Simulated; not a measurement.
# KMnF₃: crystal structure

KMnF₃, trigonal, space group R3̄c (No. 167), a = 5.892 Å and c = 14.335 Å. Cell and atoms were relaxed with PBEsol.

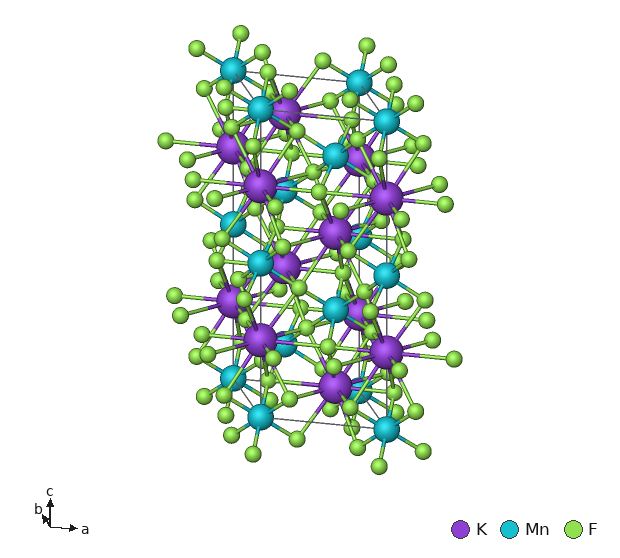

Thin lines mark the conventional cell. Atoms beyond the cell are drawn where they complete the neighbours of those inside.

**How many F atoms surround each K, and how are they arranged?** Twelve F, at the corners of a distorted cuboctahedron, nine at 2.74–2.94 Å and three at 3.15 Å.

**By how many F atoms is Mn surrounded, and in which shape?** Six F, at the corners of a regular octahedron, 2.09 Å away.

**And seen from F: to which atoms is it bound?** To four K and two Mn.

Run time: 2 min on 4 threads of Intel Xeon Platinum 8375C at 2.90GHz (Ice Lake), shared host (cell relaxation, PBEsol, spin-polarised, KMnF3, 10 atoms, k-mesh 8×8×8, cutoff 420 eV).
